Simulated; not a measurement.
**Sensitivity of the G0W0 gap of WSe2 (P6_3/mmc)**

Aim: change settings of a G0W0 run on WSe2 (P6_3/mmc) and see what moves.

Program: an electronic-structure code. Level of theory: G0W0 on PBE, plane waves, PAW; PAW set soft_1. Results are calculated unless marked as measured.

The database entry behind the starting cell differs from later determinations by our own check (a about 0.2 % long), so it need not match the best structure at ambient conditions.

## (1) The starting structure

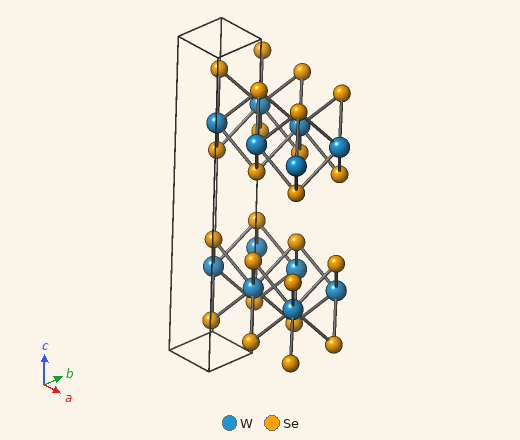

Start, viewed slightly off an axis; tungsten blue, selenium orange. 3×2×1 cells are drawn.

The cell and positions come from the Crystallography Open Database and are kept as given unless a step says otherwise. Spin-orbit coupling is left out unless a step names it.

## (2) The base run: 6×6×2 mesh, 276 empty bands, screening to 100 eV, PAW set soft_1 files

Now the one-shot GW correction: screening in the RPA, then the self-energy of the levels asked for. This step takes PAW set soft_1 files.

File input.yaml:

```yaml
crystal:
  lattice:
    - [3.29, 0.0, 0.0]
    - [-1.645, 2.8492235785, 0.0]
    - [0.0, 0.0, 12.97]
  atoms:
    - { symbol: W, position: [0.3333333333, 0.6666666667, 0.25] }
    - { symbol: W, position: [0.6666666667, 0.3333333333, 0.75] }
    - { symbol: Se, position: [0.3333333333, 0.6666666667, 0.621] }
    - { symbol: Se, position: [0.6666666667, 0.3333333333, 0.121] }
    - { symbol: Se, position: [0.3333333333, 0.6666666667, 0.879] }
    - { symbol: Se, position: [0.6666666667, 0.3333333333, 0.379] }
kpoints:
  mp_grid: { grid: [6, 6, 2] }
hamiltonian:
  xc: pbe
  pseudopotentials: { kind: paw, paw: { folder: soft_1 } }
scf:
  occupations: { method: fixed }
gw:
  n_empty_bands: 276
  ecut_chi: 100
  qp_bands: [v2, c2]
  qp_kpoints: band_edges
  screening: { model: contour_deformation }
```

Run with:

```
dft run input.yaml --threads 2 --pin off --max-ram 73728MiB --backend cuda --events-out ev --progress --plain --runs-dir out --devices 1 --max-vram 13GiB
```

Numbers of over 12 decimals in the logs are rounded to 6 here.

Output:

```text
GPUs: using 1 of 1 available (devices: 1).
Engine: dft, x86_64-unknown-linux-gnu
Pseudopotentials: kind: paw
Pseudopotential: W, paw, valence charge 14, recommended cutoff 420 eV (normal), soft_1/W.paw
Pseudopotential: Se, paw, valence charge 16, recommended cutoff 420 eV (normal), soft_1/Se.paw
Functional definition: PBE
  parameter kappa = 0.804
  parameter beta = 0.066725
  exchange = pbe_x(kappa = kappa, mu = beta*pi^2/3)
  correlation = pbe_c(beta = beta)
device memory: the entry about to start is reckoned to put 1.8 GiB on a device that reports 68.5 GiB free (of which the cap on the GPU budget leaves the run 13.0 GiB)
GPU FFT provider: cuFFT
GPU libraries: cuBLAS 13.8.2, cuFFT 12.4.0, cuSOLVER 12.3.4
Crystal: 6 atoms, lattice volume = 121.580 Å³
Basis set: ecut = 420 eV, 2419 PW (Γ)
Bands: 56, of which v1, the nominal top of the filled ones, is band 46 counted from 1 (45 counted from 0)
Symmetry: 24 space group operations
Space group: P63/mmc (ITA 194), of the structure as read, at distance tolerance 5.0e-5 Å
k-points: 14 of 72
Non-local potential: W, projectors of the file, l = 0: 3, l = 1: 2, l = 2: 2, l = 3: 1
Non-local potential: Se, projectors of the file, l = 0: 2, l = 1: 2, l = 2: 3, l = 3: 1
PAW form: soft (Blöchl's): semilocal exchange-correlation on the pseudo side does not see the compensation charge
PAW one-centre angular grid: W, 590 points (default); XC on 64 Gauss nodes
PAW one-centre angular grid: Se, 590 points (default); XC on 64 Gauss nodes
Initial density: superposition of atomic densities (chi_scale 0.1, normalization cell, long waves kept (reshape's long-wave potential 0.04 eV rms))
Initial wavefunctions: pseudopotential atomic-orbital guess
GPU buffer pool allocated for 51840 grid points (all kernels)
GPU transforms: local potential and band sums: pruned to the plane-wave sphere, on 24×24×90
Functional: x = pbe(κ = 0.804, μ = 0.219515), c = pbe(β = 0.066725)
SCF iter   1: F=—  HF=-42652.436899 eV  |F-HF|=—  |Δ(HF+E_count)|=         —  Δρ=3.59e-2  dr2=5.38e0  ethr=3.10e-3  ⟨swp⟩=4.9  Hψ=2428  notcnv=0  defer=76
preconditioner: auto → Resta (q_TF=auto, 2.604 Å⁻¹)  ε∞=6.1  [insulator: Δε(μ)=0.871 eV  Ē_g=8.975 eV  n_scr=40 (ndim 8)  ℏωp=20.2 eV  f_vac=0.022  ε∞_Penn≈6.1]
SCF iter   2: F=—  HF=-42651.661559 eV  |F-HF|=—  |Δ(HF+E_count)|=   7.75e-1  Δρ=2.24e-2  dr2=8.18e-1  ethr=3.10e-3  ⟨swp⟩=2.0  Hψ=1057  notcnv=0  defer=55
SCF iter   3: F=—  HF=-42651.480586 eV  |F-HF|=—  |Δ(HF+E_count)|=   1.81e-1  Δρ=8.63e-3  dr2=2.56e-1  ethr=8.89e-4  ⟨swp⟩=2.1  Hψ=995  notcnv=0  defer=93
SCF iter   4: F=—  HF=-42651.437594 eV  |F-HF|=—  |Δ(HF+E_count)|=   4.30e-2  Δρ=2.38e-3  dr2=9.22e-3  ethr=2.78e-4  ⟨swp⟩=2.0  Hψ=977  notcnv=0  defer=104
[...]
E_vxc        = -827.406295  (∫ρ·V_xc dr)
  E_paw        = -25675.025940  (= ΣΔE_a)
  E_vpaw       = -1075.345113  (= ΣTr[D̂ρ^β])
  E_aug_tail   = -0.001203  (compensation charges beyond the density's cutoff)
  E_ewald      = -9994.845457
  E_smearing   = -0.000000  (= −TS)
  E_closure    = 0.000000  (closes the sum)
  Σ components = -42651.440017   (vs F -42651.440017, Δ=0.00e0)
--- Band table (eV; the first three rows and the last of 14) ---
  k-point 0: bands = [... 42 lower, 11.0759, 11.4717, 11.5078, 12.5761, 15.2155, 15.2155, 15.2660, 15.2660, ... 6 higher]
  k-point 1: bands = [... 42 lower, 11.0483, 11.0483, 12.3595, 12.3595, 15.2210, 15.2210, 15.2210, 15.2210, ... 6 higher]
  k-point 2: bands = [... 42 lower, 10.7299, 11.4907, 11.5224, 11.9074, 14.2299, 14.7628, 14.8354, 14.9062, ... 6 higher]
  k-point 13: bands = [... 42 lower, 9.8412, 9.8412, 12.2385, 12.2385, 13.9043, 13.9043, 15.0087, 15.0087, ... 6 higher]
--- G₀W₀: contour deformation, 7 samples at zero and on the imaginary axis and 1 off it, 72 q-points, 276 empty bands' worth ---
  eigenvalues of the whole cell's RPA ε∞ on this k-mesh (on a slab, of 1 + 4πα/V) = 7.1299, 15.4031, 15.4031; static W/v taken at q = 0 is 0.068302
  bands read: the sum over 322 bands ends inside a degenerate multiplet in 1 slot, whose members it reads at an even weight; the widest, k=1: bands 321 to 324 (counted from 1) at 2/4 each
  gw.qp_kpoints: band_edges: 10 of 14 stored k-points solved, in 1 pass; an edge of the gap read off the rows below is read off those points alone
    valence top: of the k-points left out ik 7 came nearest to being solved in a further pass, in band 45 (counted from 1, as in the quasiparticle table): it holds the edge there only if its correction is more favourable than any solved in that band by at least 1.286 eV; those differ by 0.283 eV
    conduction bottom: of the k-points left out ik 4 came nearest to being solved in a further pass, in band 47 (counted from 1, as in the quasiparticle table): it holds the edge there only if its correction is more favourable than any solved in that band by at least 0.577 eV; those differ by 0.129 eV
    ik  band        ε_KS         Σx   Σc(E_QP)       V_xc       Z   E_QP_lin       E_QP  E_QP is
     0    45     11.5078   -18.1619     1.8126   -15.9522  0.7688    11.1081    11.1107  root
     0    46     12.5761   -19.3869     0.5575   -18.7638  0.7546    12.5104    12.5105  root
     0    47     15.2155   -13.8816    -4.0045   -18.2172  0.7565    15.5488    15.5465  root
     0    48     15.2155   -13.8816    -4.0045   -18.2172  0.7565    15.5488    15.5465  root
     1    45     12.3595   -19.0873     0.7939   -18.1698  0.7564    12.2357    12.2359  root
     1    46     12.3595   -19.0873     0.7939   -18.1698  0.7564    12.2357    12.2359  root
     1    47     15.2210   -13.8407    -3.9906   -18.1528  0.7555    15.5446    15.5425  root
     1    48     15.2210   -13.8407    -3.9906   -18.1528  0.7555    15.5446    15.5425  root
[...]
13    45     12.2385   -18.3710     0.5365   -17.7201  0.7538    12.1240    12.1242  root
    13    46     12.2385   -18.3710     0.5365   -17.7201  0.7538    12.1240    12.1242  root
    13    47     13.9043   -15.5629    -3.7902   -19.6798  0.7480    14.2325    14.2309  root
    13    48     13.9043   -15.5629    -3.7902   -19.6798  0.7480    14.2325    14.2309  root
[key lines of the parts left out:]
SCF converged after 9 iterations
Free energy (F): -42651.440017 eV
Fermi energy:    12.576123 eV
```

Wall time 39 s (1 × NVIDIA H100 80GB HBM3 (shared by 6 runs) with 2 threads of AMD EPYC 7R13 (Zen 3), shared host); peak memory 1.5 GiB; 49 s of CPU time.

This step gave:

| Property | Result |
| --- | --- |
| bands summed | 322 |
| RPA ε∞ on this mesh (eigenvalues) | 7.130, 15.40, 15.40 |
| plane waves in the screening matrix | 291 |
| q-points in the mesh | 72 |
| G0W0 gap on the mesh | 1.244 eV |
| k of the valence top | 0, 0, 0 |
| k of the conduction bottom | 0.1667, 0.1667, 0 |
| starting gap on the mesh | 0.9759 eV |
| Z at the valence top | 0.7546 |
| Z at the conduction bottom | 0.7657 |
| least direct G0W0 gap on the computed points | 1.944 eV |

The gap on the mesh goes from 0.98 eV to 1.24 eV, a correction of +0.27 eV. Between the two edge states, bare exchange in place of the xc potential would open the gap by 4.34 eV, and correlation takes back 4.08 eV.

## (3) Variant: potentials

Other atomic data (norm-conserving) test the pseudisation: the cutoff goes from 420 to 1170.09 eV, with the same valence electrons.

This step: G0W0 on PBE, plane waves, norm-conserving pseudopotentials.

Edit input.yaml of step 2 so:

```diff
@@ -16,3 +16,3 @@
   xc: pbe
-  pseudopotentials: { kind: paw, paw: { folder: soft_1 } }
+  pseudopotentials: { kind: nc }
 scf:
```

Output:

```text
GPUs: using 1 of 1 available (devices: 1).
[...]
GPU FFT provider: cuFFT
GPU libraries: cuBLAS 13.8.2, cuFFT 12.4.0, cuSOLVER 12.3.4
Crystal: 6 atoms, lattice volume = 121.580 Å³
Basis set: ecut = 1170.089609 eV, 11047 PW (Γ)
Bands: 56, of which v1, the nominal top of the filled ones, is band 46 counted from 1 (45 counted from 0)
[... 1 set-up line as in the run before ...]
[...]
k-points: 14 of 72
[...]
GPU buffer pool allocated for 240000 grid points (all kernels)
[...]
SCF iter   1: F=—  HF=-17328.379661 eV  |F-HF|=—  |Δ(HF+E_count)|=         —  Δρ=3.70e-2  dr2=5.67e0  ethr=3.10e-3  ⟨swp⟩=4.9  Hψ=2547  notcnv=0  defer=92
[...]
SCF iter   8: F=-17327.346219 eV  HF=-17327.346219 eV  |F-HF|=2.42e-8  |Δ(HF+E_count)|=   2.31e-6  Δρ=7.87e-6  dr2=7.87e-8  ethr=1.09e-10  ⟨swp⟩=13.4  Hψ=3791  notcnv=0
SCF 1 converged in 8 iterations: F = -17327.346219 eV  dr2 = 7.87e-8
[...]
0    45     12.3242   -18.1288     1.8254   -15.9252  0.7687    11.9437    11.9461  root
     0    46     13.3885   -19.3274     0.5361   -18.7442  0.7543    13.3413    13.3414  root
     0    47     16.0198   -13.8413    -4.0094   -18.2032  0.7563    16.3749    16.3723  root
     0    48     16.0198   -13.8413    -4.0094   -18.2032  0.7563    16.3749    16.3723  root
     1    45     13.1720   -19.0329     0.7780   -18.1492  0.7562    13.0662    13.0663  root
     1    46     13.1720   -19.0329     0.7780   -18.1492  0.7562    13.0662    13.0663  root
     1    47     16.0252   -13.8028    -3.9943   -18.1400  0.7553    16.3706    16.3681  root
     1    48     16.0252   -13.8028    -3.9943   -18.1400  0.7553    16.3706    16.3681  root
[...]
13    45     13.0456   -18.3145     0.5164   -17.6987  0.7536    12.9462    12.9463  root
    13    46     13.0456   -18.3145     0.5164   -17.6987  0.7536    12.9462    12.9463  root
    13    47     14.7090   -15.4752    -3.8224   -19.6391  0.7477    15.0524    15.0505  root
    13    48     14.7090   -15.4752    -3.8224   -19.6391  0.7477    15.0524    15.0505  root
[key lines of the parts left out:]
SCF converged after 8 iterations
Free energy (F): -17327.346219 eV
Fermi energy:    13.388541 eV
```

Run time: 63 s. Hardware: 1 × NVIDIA H100 80GB HBM3 (shared by 6 runs) with 2 threads; peak memory 2.3 GiB.

The G0W0 gap on the mesh is 1.233 eV.

Against the base:

| setting | base | variant |
| --- | --- | --- |
| files | PAW set soft_1 | norm-conserving |

| quantity | variant | base |
| --- | --- | --- |
| starting gap on the mesh | 0.968 | 0.976 |
| G0W0 gap on the mesh | 1.233 | 1.244 |
| least direct G0W0 gap on the computed points | 1.941 | 1.944 |
| Z at the valence top | 0.754 | 0.755 |
| Z at the conduction bottom | 0.765 | 0.766 |

## (4) Variant: potentials

This step: G0W0 on PBE, plane waves, PAW.

Edit input.yaml of step 3 so:

```diff
@@ -16,3 +16,3 @@
   xc: pbe
-  pseudopotentials: { kind: nc }
+  pseudopotentials: { kind: paw, source: dft }
 scf:
```

Output:

```text
GPUs: using 1 of 1 available (devices: 1).
[...]
GPU FFT provider: cuFFT
GPU libraries: cuBLAS 13.8.2, cuFFT 12.4.0, cuSOLVER 12.3.4
Crystal: 6 atoms, lattice volume = 121.580 Å³
Basis set: ecut = 760 eV, 5861 PW (Γ)
Bands: 72, of which v1, the nominal top of the filled ones, is band 60 counted from 1 (59 counted from 0)
[... 1 set-up line as in the run before ...]
[...]
k-points: 14 of 72
[...]
GPU buffer pool allocated for 108000 grid points (all kernels)
[...]
SCF iter   1: F=—  HF=-57643.637801 eV  |F-HF|=—  |Δ(HF+E_count)|=         —  Δρ=4.27e-2  dr2=9.13e0  ethr=3.10e-3  ⟨swp⟩=5.0  Hψ=3309  notcnv=0  defer=120
[...]
SCF iter  10: F=-57642.162479 eV  HF=-57642.162479 eV  |F-HF|=5.25e-9  |Δ(HF+E_count)|=   4.31e-7  Δρ=2.25e-6  dr2=4.48e-9  ethr=8.33e-11  ⟨swp⟩=11.1  Hψ=3745  notcnv=0
SCF 1 converged in 10 iterations: F = -57642.162479 eV  dr2 = 4.48e-9
[...]
0    59     13.8535   -18.1827     1.8115   -15.9694  0.7691    13.4490    13.4517  root
     0    60     14.9199   -19.3932     0.5702   -18.7634  0.7546    14.8602    14.8603  root
     0    61     17.5607   -13.9012    -4.0003   -18.2348  0.7566    17.8963    17.8940  root
     0    62     17.5607   -13.9012    -4.0003   -18.2348  0.7566    17.8963    17.8940  root
     1    59     14.7035   -19.0979     0.8050   -18.1736  0.7564    14.5841    14.5844  root
     1    60     14.7035   -19.0979     0.8050   -18.1736  0.7564    14.5841    14.5844  root
     1    61     17.5663   -13.8598    -3.9866   -18.1698  0.7556    17.8918    17.8897  root
     1    62     17.5663   -13.8598    -3.9866   -18.1698  0.7556    17.8918    17.8897  root
[...]
13    59     14.5838   -18.3914     0.5483   -17.7336  0.7538    14.4742    14.4743  root
    13    60     14.5838   -18.3914     0.5483   -17.7336  0.7538    14.4742    14.4743  root
    13    61     16.2499   -15.5769    -3.7791   -19.6915  0.7479    16.5871    16.5854  root
    13    62     16.2499   -15.5769    -3.7791   -19.6915  0.7479    16.5871    16.5854  root
[key lines of the parts left out:]
SCF converged after 10 iterations
Free energy (F): -57642.162479 eV
Fermi energy:    14.919853 eV
```

It took 36 s on 1 × NVIDIA H100 80GB HBM3 (shared by 6 runs) with 2 threads; peak memory 1.9 GiB.

The G0W0 gap on the mesh is 1.244 eV.

Against the base:

| setting | base | variant |
| --- | --- | --- |
| files | PAW set soft_1 | hard PAW |

| quantity | variant | base |
| --- | --- | --- |
| starting gap on the mesh | 0.977 | 0.976 |
| G0W0 gap on the mesh | 1.244 | 1.244 |
| least direct G0W0 gap on the computed points | 1.948 | 1.944 |
| Z at the valence top | 0.755 | 0.755 |
| Z at the conduction bottom | 0.766 | 0.766 |

## (5) Variant: frequency model

A plasmon pole stands in for the full frequency dependence of the screening; this run shows what that costs in accuracy.

This step: G0W0 on PBE, plane waves, PAW; PAW set soft_1.

Edit input.yaml of step 4 so:

```diff
@@ -16,3 +16,3 @@
   xc: pbe
-  pseudopotentials: { kind: paw, source: dft }
+  pseudopotentials: { kind: paw, paw: { folder: soft_1 } }
 scf:
@@ -24,2 +24,2 @@
   qp_kpoints: band_edges
-  screening: { model: contour_deformation }
+  screening: { model: godby_needs }
```

Output:

```text
GPUs: using 1 of 1 available (devices: 1).
[...]
GPU FFT provider: cuFFT
GPU libraries: cuBLAS 13.8.2, cuFFT 12.4.0, cuSOLVER 12.3.4
Crystal: 6 atoms, lattice volume = 121.580 Å³
Basis set: ecut = 420 eV, 2419 PW (Γ)
Bands: 56, of which v1, the nominal top of the filled ones, is band 46 counted from 1 (45 counted from 0)
[... 1 set-up line as in the run before ...]
[...]
k-points: 14 of 72
[...]
GPU buffer pool allocated for 51840 grid points (all kernels)
[...]
SCF iter   1: F=—  HF=-42652.436899 eV  |F-HF|=—  |Δ(HF+E_count)|=         —  Δρ=3.59e-2  dr2=5.38e0  ethr=3.10e-3  ⟨swp⟩=4.9  Hψ=2428  notcnv=0  defer=76
[...]
SCF iter   9: F=-42651.440017 eV  HF=-42651.440017 eV  |F-HF|=3.36e-8  |Δ(HF+E_count)|=   3.28e-6  Δρ=9.12e-6  dr2=6.79e-8  ethr=1.09e-10  ⟨swp⟩=9.3  Hψ=2922  notcnv=0
SCF 1 converged in 9 iterations: F = -42651.440017 eV  dr2 = 6.79e-8
[...]
0    45     11.5078   -18.1619     1.7964   -15.9522  0.8040    11.0939    11.0945  root
     0    46     12.5761   -19.3869     0.5232   -18.7638  0.7948    12.4761    12.4761  root
     0    47     15.2155   -13.8816    -3.9740   -18.2172  0.8001    15.5776    15.5770  root
     0    48     15.2155   -13.8816    -3.9740   -18.2172  0.8001    15.5776    15.5770  root
     1    45     12.3595   -19.0873     0.7560   -18.1698  0.7961    12.1979    12.1980  root
     1    46     12.3595   -19.0873     0.7560   -18.1698  0.7961    12.1979    12.1980  root
     1    47     15.2210   -13.8407    -3.9572   -18.1528  0.7999    15.5764    15.5759  root
     1    48     15.2210   -13.8407    -3.9572   -18.1528  0.7999    15.5764    15.5759  root
[...]
13    45     12.2385   -18.3710     0.4745   -17.7201  0.7951    12.0620    12.0621  root
    13    46     12.2385   -18.3710     0.4745   -17.7201  0.7951    12.0620    12.0621  root
    13    47     13.9043   -15.5629    -3.7749   -19.6798  0.7937    14.2466    14.2462  root
    13    48     13.9043   -15.5629    -3.7749   -19.6798  0.7937    14.2466    14.2462  root
[key lines of the parts left out:]
SCF converged after 9 iterations
Free energy (F): -42651.440017 eV
Fermi energy:    12.576123 eV
```

Run time: 37 s. Hardware: 1 × NVIDIA H100 80GB HBM3 (shared by 6 runs) with 2 threads; peak memory 1.8 GiB; 53 s of CPU time.

The G0W0 gap on the mesh is 1.259 eV.

Against the base:

| setting | base | variant |
| --- | --- | --- |
| frequency model | contour deformation | plasmon pole |

| quantity | variant | base |
| --- | --- | --- |
| starting gap on the mesh | 0.976 | 0.976 |
| G0W0 gap on the mesh | 1.259 | 1.244 |
| least direct G0W0 gap on the computed points | 2.012 | 1.944 |
| Z at the valence top | 0.795 | 0.755 |
| Z at the conduction bottom | 0.803 | 0.766 |

## (6) Summary of results

| Item | Value |
| --- | --- |
| base | 1.24 eV, 39 s |
| potentials | 1.23 eV, 63 s |
| potentials | 1.24 eV, 36 s |
| frequency model | 1.26 eV, 37 s |

**Reading.** Potentials: the gap moves by −0.01 eV (the plane-wave cutoff goes from 420 to 1170.09 eV). Potentials: the gap moves by +0.0002 eV (the plane-wave cutoff goes from 420 to 760 eV). Frequency model: the gap moves by +0.02 eV. All runs here use a coarse mesh and modest cutoffs; they test settings and are not final values. The 6×6×2 mesh is coarse for this cell (its supercell is 20 Å along the shortest edge). The RPA ε∞ on it, from the PBE start, is 7.13 and 15.40; such meshes misread the long-range screening, most where the gap is narrow. The many-body steps are scalar-relativistic: spin-orbit coupling is not in them.

[Paths, hosts, dates, memory and timing lines, banners, echoed tables and standing remarks are left out of the program output.]

[Logs are printed without paths, hosts, clocks, repeated set-up lines and the standing remarks that a program may print on its own settings, such as how far it seeks lower states.]

[Runs of the session that timed out or met a known fault of the program may be left out.]

[Cells called generated may have been cut or substituted from an entry of the Crystallography Open Database or the Materials Project.]

[Hosts, paths, dates, database ids (printed as entryN), source tags and the programs' standing remarks are cut or masked in the printed files.]
